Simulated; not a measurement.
**NiO: single point**

Aim: for NiO, 3 runs in a chain (single point).

Program: an electronic-structure code. Level of theory: DFT PBE+U, scalar-relativistic, plane waves, PAW. These are calculated values, not measurements.

**What was measured.**

From “Local correlations, non-local screening, multiplets, and band formation in NiO”, 2012, arxiv:1210.6675, for a bulk crystal of NiO: band gap 4.3 eV.

The results are compared with them further down.

## Step 1: Starting point

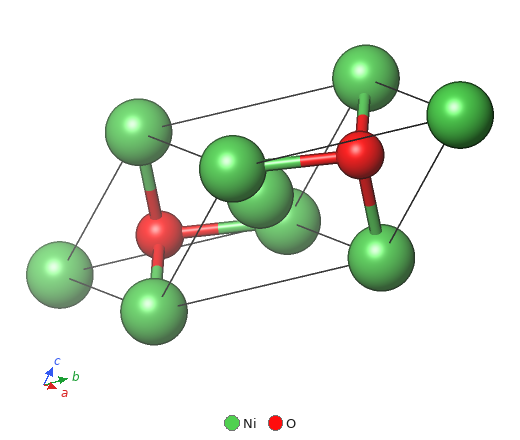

Start, viewed slightly off an axis; nickel green, oxygen red. Atoms on the faces are drawn again on the opposite ones.

As a file:

```cif
data_structure
_symmetry_space_group_name_H-M 'R-3m:H'
_symmetry_Int_Tables_number 166
_cell_length_a 2.9240
_cell_length_b 2.9240
_cell_length_c 7.2348
_cell_angle_alpha 90.000
_cell_angle_beta 90.000
_cell_angle_gamma 120.000
_cell_volume 53.57
loop_
_atom_site_label
_atom_site_type_symbol
_atom_site_symmetry_multiplicity
_atom_site_Wyckoff_symbol
_atom_site_fract_x
_atom_site_fract_y
_atom_site_fract_z
_atom_site_occupancy
Ni1 Ni 3 a 0.00000 0.00000 0.00000 1
O1 O 3 b 0.66667 0.33333 0.83333 1
```

## Step 2: Single point: NiO, moments +−

input.yaml reads:

```yaml
crystal:
  lattice:
    - [2.09546167, 2.09546167, 4.16307667]
    - [4.16307667, 2.09546167, 2.09546167]
    - [2.09546167, 4.16307667, 2.09546167]
  atoms:
    - { symbol: Ni, position: [0.0, 0.0, 0.0], spin: 1.7 }
    - { symbol: Ni, position: [0.5, 0.5, 0.5], spin: -1.7 }
    - { symbol: O, position: [0.25, 0.25, 0.25] }
    - { symbol: O, position: [0.75, 0.75, 0.75] }
magnetization:
  spin_polarized: true
scf:
  occupations: { method: fixed }
output:
  stress: true
  populations: true
  write_density: true
  write_potential: true
  elf: true
  volumetric_format: npy
hamiltonian:
  xc: pbe
  hubbard: { sites: [{ species: Ni, l: d, u_eff: 5.0 }] }
kpoints:
  mp_grid: { grid: [8, 8, 8] }
```

The run is started by

```bash
$ dft run input.yaml --threads 8 --pin off --max-ram 18432MiB --backend cpu --events-out ev --progress --plain --runs-dir out
```

Log, cut to the lines that bear on the results:

```text
Warning: RAYON_NUM_THREADS=8 ignored (pool sized by the plan → 8); use --threads N
[...]
Ni: projections on atomic orbitals take those of the free atom [Ne] 3s2 3p6 3d8 4s2, of charge +0.00 (hamiltonian.pseudopotentials.projection_atoms); the dataset's partial waves leave at most 1.6e-6 of an orbital's norm unspanned inside its sphere
O: projections on atomic orbitals take those of the free atom [He] 2s2 2p4, of charge +0.00 (hamiltonian.pseudopotentials.projection_atoms); the dataset's partial waves leave at most 1.9e-8 of an orbital's norm unspanned inside its sphere
[...]
Pseudopotentials: kind: paw
Pseudopotential: Ni, paw, valence charge 18, recommended cutoff 420 eV (normal), Ni.paw
Pseudopotential: O, paw, valence charge 6, recommended cutoff 420 eV (normal), O.paw
Functional definition: PBE
[...]
Crystal: 4 atoms, lattice volume = 35.714 Å³
Basis set: ecut = 420 eV, 677 PW (Γ), FFT grids on a1−a2, a2, −a2+a3
Bands: 31, of which v1, the nominal top of the filled ones, is band 24 counted from 1 (23 counted from 0)
Symmetry: 12 space group operations
Space group: R-3m (ITA 166), of the structure as read, at distance tolerance 3.3e-5 Å
Magnetic group: BNS 166.102 (UNI 1332), of the structure as read, at distance tolerance 3.3e-5 Å
k-points: 65 of 512
[...]
Starting moments: Σ|m| = 3.4 μB on 2 of 4 sites
Starting magnetic order: antiferromagnet; a translation exchanges its spin sublattices: spin-degenerate at every k-point
[...]
spin-set hold released at iteration 7 (site moments contracting): the magnetisation degrees of freedom join the quasi-Newton model from the next iteration; the mixer history was flushed
[...]
SCF iter  15: F=-12809.858765 eV  HF=-12809.858765 eV  |F-HF|=1.87e-10  |Δ(HF+E_count)|=   1.50e-7  Δρ=2.95e-6 (↑2.95e-6 ↓2.95e-6)  dr2=2.41e-9  dr2_m=1.88e-9  M=0.000 μB ∫|m|=3.527 μB  ethr=2.08e-10  ⟨swp⟩=12.6  Hψ=15329  notcnv=0
[...]
SCF converged after 15 iterations
Magnetization: 0.0000 μB (24.0000 up, 24.0000 down)
Absolute magnetization: 3.5244 μB (∫|ρ↑−ρ↓|, with the PAW one-centre terms)
Spin contamination: 1.8872 ħ² per cell (⟨S²⟩ above its minimum at these occupations)
Per-site moments (μB) at R_I (Å): [(1.6242724633962007, 0.8557725118270312), (-1.6242724633962007, 0.8557725118270312), (-4.114350888543745e-17, 0.8557725118270312), (5.372673916492152e-17, 0.8557725118270312)]
Free energy (F): -12809.858765 eV
[...]
E sigma→0 (E₀):  -12809.858765 eV
Fermi energy:    13.507885 eV
[...]
--- Stress (GPa, compression-positive) ---
       13.855926      -0.682929      -0.682929
       -0.682929      13.855926      -0.682929
       -0.682929      -0.682929      13.855926
  P = ⅓ Tr σ = 13.8559 GPa (138.559 kbar)
--- Band table (eV; the first three rows and the last of 130) ---
[...]
Occupation matrices written to <dir>
--- Löwdin populations: 4 sites ---
  site symbol       q [e]    m [muB]
     0     Ni     16.8411     1.6134
     1     Ni     16.8411    -1.6134
     2      O      7.0437    -0.0000
     3      O      7.0437    -0.0000
  spilling = 0.004801 (of n_electrons = 48.000000)
```

It took 2.1 s on 8 threads of Arm Neoverse V2, shared host; peak memory 0.47 GiB.

Per atom:

```csv
atom,moment in the atom's sphere (μB),Löwdin electrons
Ni1,1.62,16.84
Ni2,-1.62,16.84
O3,0.00,7.04
O4,0.00,7.04
```

The Löwdin counts miss 0.23 of the 48 electrons, which the atomic orbitals do not span, so they are no charges.

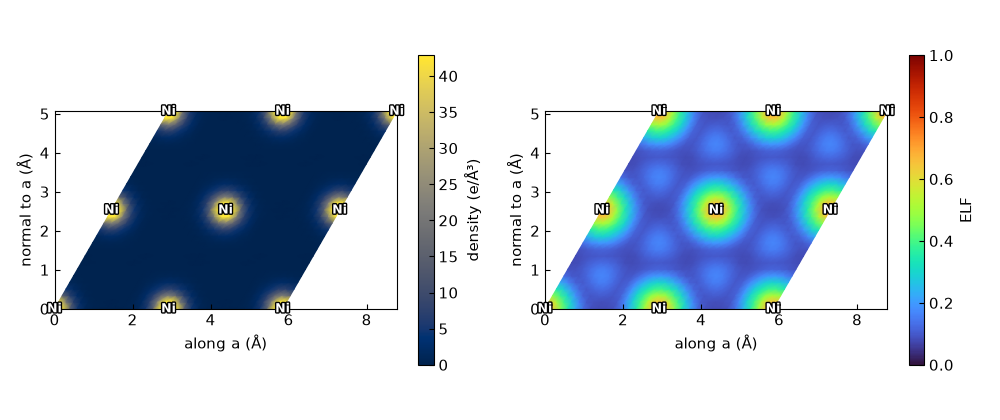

Density (left) and ELF (right) in a lattice plane of the grid's cell (edges 2.92 and 2.92 Å, at 0.000 of the third edge), which holds Ni. Only atoms in the plane are labelled; the density scale stops at 42.88 e/Å³. Both are smooth fields of the valence electrons: close to the nuclei they are not physical.

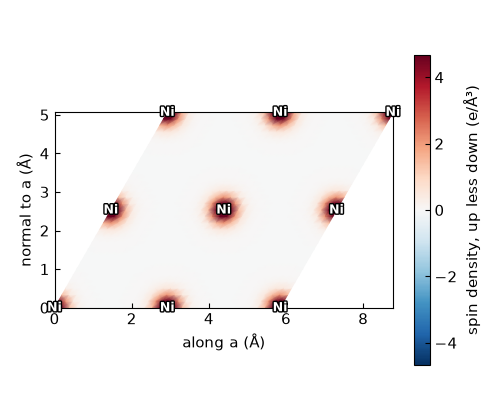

Spin density in a lattice plane of the grid's cell (edges 2.92 and 2.92 Å, at 0.000 of the third edge), which holds Ni.

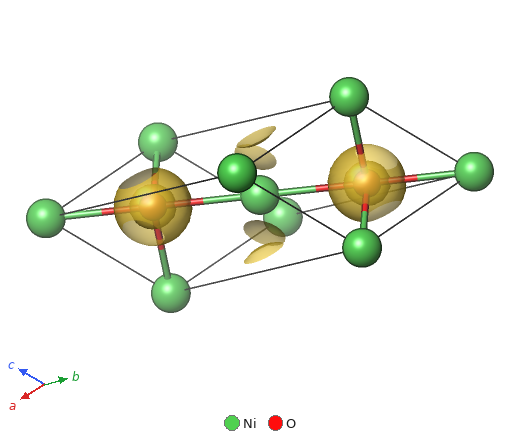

Surface of ELF = 0.76, drawn in one cell.

The highest ELF values outside the cores: 0.82 in the shell around O, 0.6 Å from O.

## Step 3: Single point

Edit input.yaml of step 2 so:

```diff
@@ -2,5 +2,5 @@
   lattice:
-    - [2.09546167, 2.09546167, 4.16307667]
-    - [4.16307667, 2.09546167, 2.09546167]
-    - [2.09546167, 4.16307667, 2.09546167]
+    - [2.08153833, 2.08153833, 4.19092333]
+    - [4.19092333, 2.08153833, 2.08153833]
+    - [2.08153833, 4.19092333, 2.08153833]
   atoms:
@@ -17,6 +17,2 @@
   populations: true
-  write_density: true
-  write_potential: true
-  elf: true
-  volumetric_format: npy
 hamiltonian:
```

The run is started by

```bash
$ dft run input.yaml --threads 8 --pin off --max-ram 18432MiB --backend cpu --events-out ev --progress --plain --runs-dir out
```

Log, cut to the lines that bear on the results:

```text
Warning: RAYON_NUM_THREADS=8 ignored (pool sized by the plan → 8); use --threads N
[...]
Ni: projections on atomic orbitals take those of the free atom [Ne] 3s2 3p6 3d8 4s2, of charge +0.00 (hamiltonian.pseudopotentials.projection_atoms); the dataset's partial waves leave at most 1.6e-6 of an orbital's norm unspanned inside its sphere
O: projections on atomic orbitals take those of the free atom [He] 2s2 2p4, of charge +0.00 (hamiltonian.pseudopotentials.projection_atoms); the dataset's partial waves leave at most 1.9e-8 of an orbital's norm unspanned inside its sphere
[...]
[... 4 set-up lines as earlier in the session ...]
[...]
Crystal: 4 atoms, lattice volume = 37.171 Å³
[...]
Magnetization: 0.0000 μB (24.0000 up, 24.0000 down)
Absolute magnetization: 3.5439 μB (∫|ρ↑−ρ↓|, with the PAW one-centre terms)
Spin contamination: 1.8980 ħ² per cell (⟨S²⟩ above its minimum at these occupations)
Per-site moments (μB) at R_I (Å): [(1.6386601667684018, 0.8672591335054077), (-1.6386601667684018, 0.8672591335054077), (1.1888283311243927e-16, 0.867259133505408), (-1.0228935896005384e-16, 0.8672591335054077)]
Free energy (F): -12809.943618 eV
[...]
E sigma→0 (E₀):  -12809.943618 eV
Fermi energy:    12.687979 eV
[...]
--- Stress (GPa, compression-positive) ---
        4.886175       0.444007       0.444007
        0.444007       4.886175       0.444007
        0.444007       0.444007       4.886175
  P = ⅓ Tr σ = 4.8862 GPa (48.862 kbar)
--- Band table (eV; the first three rows and the last of 130) ---
[...]
Occupation matrices written to <dir>
--- Löwdin populations: 4 sites ---
  site symbol       q [e]    m [muB]
     0     Ni     16.8351     1.6298
     1     Ni     16.8351    -1.6298
     2      O      7.0479     0.0000
     3      O      7.0479     0.0000
  spilling = 0.004874 (of n_electrons = 48.000000)
```

Wall time 2 s (8 threads of Arm Neoverse V2, shared host); peak memory 0.48 GiB.

Site by site:

```csv
atom,moment in the atom's sphere (μB),Löwdin electrons
Ni1,1.64,16.84
Ni2,-1.64,16.84
O3,0.00,7.05
O4,0.00,7.05
```

The Löwdin counts miss 0.23 of the 48 electrons, which the atomic orbitals do not span, so they are no charges.

## Step 4: Single point

Edit input.yaml of step 3 so:

```diff
@@ -2,5 +2,5 @@
   lattice:
-    - [2.08153833, 2.08153833, 4.19092333]
-    - [4.19092333, 2.08153833, 2.08153833]
-    - [2.08153833, 4.19092333, 2.08153833]
+    - [2.109385, 2.109385, 4.21877]
+    - [4.21877, 2.109385, 2.109385]
+    - [2.109385, 4.21877, 2.109385]
   atoms:
```

The run is started by

```bash
$ dft run input.yaml --threads 8 --pin off --max-ram 18432MiB --backend cpu --events-out ev --progress --plain --runs-dir out
```

Log, cut to the lines that bear on the results:

```text
Warning: RAYON_NUM_THREADS=8 ignored (pool sized by the plan → 8); use --threads N
[...]
Ni: projections on atomic orbitals take those of the free atom [Ne] 3s2 3p6 3d8 4s2, of charge +0.00 (hamiltonian.pseudopotentials.projection_atoms); the dataset's partial waves leave at most 1.6e-6 of an orbital's norm unspanned inside its sphere
O: projections on atomic orbitals take those of the free atom [He] 2s2 2p4, of charge +0.00 (hamiltonian.pseudopotentials.projection_atoms); the dataset's partial waves leave at most 1.9e-8 of an orbital's norm unspanned inside its sphere
[...]
[... 4 set-up lines as earlier in the session ...]
[...]
Crystal: 4 atoms, lattice volume = 37.543 Å³
[...]
Magnetization: 0.0000 μB (24.0000 up, 24.0000 down)
Absolute magnetization: 3.5488 μB (∫|ρ↑−ρ↓|, with the PAW one-centre terms)
Spin contamination: 1.9006 ħ² per cell (⟨S²⟩ above its minimum at these occupations)
Per-site moments (μB) at R_I (Å): [(1.6419690580465243, 0.8701213125), (-1.641969058046524, 0.8701213124999998), (8.451092268940412e-17, 0.8701213125), (-6.967291425278978e-17, 0.8701213124999998)]
Free energy (F): -12809.953573 eV
[...]
E sigma→0 (E₀):  -12809.953573 eV
Fermi energy:    12.504794 eV
[...]
--- Stress (GPa, compression-positive) ---
        2.903660      -0.093520      -0.093520
       -0.093520       2.903660      -0.093520
       -0.093520      -0.093520       2.903660
  P = ⅓ Tr σ = 2.9037 GPa (29.037 kbar)
--- Band table (eV; the first three rows and the last of 130) ---
[...]
Occupation matrices written to <dir>
--- Löwdin populations: 4 sites ---
  site symbol       q [e]    m [muB]
     0     Ni     16.8337     1.6337
     1     Ni     16.8337    -1.6337
     2      O      7.0489     0.0000
     3      O      7.0489     0.0000
  spilling = 0.004892 (of n_electrons = 48.000000)
```

Wall time 1.5 s (8 threads of Arm Neoverse V2, shared host); peak memory 0.48 GiB.

Per atom:

```csv
atom,moment in the atom's sphere (μB),Löwdin electrons
Ni1,1.64,16.83
Ni2,-1.64,16.83
O3,0.00,7.05
O4,0.00,7.05
```

The Löwdin counts miss 0.24 of the 48 electrons, which the atomic orbitals do not span, so they are no charges.

## Step 5: Results

```
step  volume (Å³/atom)  pressure (GPa)  energy above the lowest (meV/atom)  gap on the mesh (eV)  moment (μB/cell)  largest site moment (μB)   time
   2              8.93            13.9                                23.7                  3.07              0.00                      1.62  2.1 s
   3              9.29             4.9                                 2.5                  2.94              0.00                      1.64    2 s
   4              9.39             2.9                                 0.0                  2.87              0.00                      1.64  1.5 s
```

Against the measured gap of NiO, 4.3 eV (quoted in “Local correlations, non-local screening, multiplets, and band formation in NiO”, 2012, arxiv:1210.6675), the calculated 2.87 eV is off by -1.43 eV. It is a Kohn-Sham gap, without temperature or zero-point motion. Semilocal functionals usually fall short of measured gaps. Other magnetic orders or occupations could lie lower; they were not searched in full.
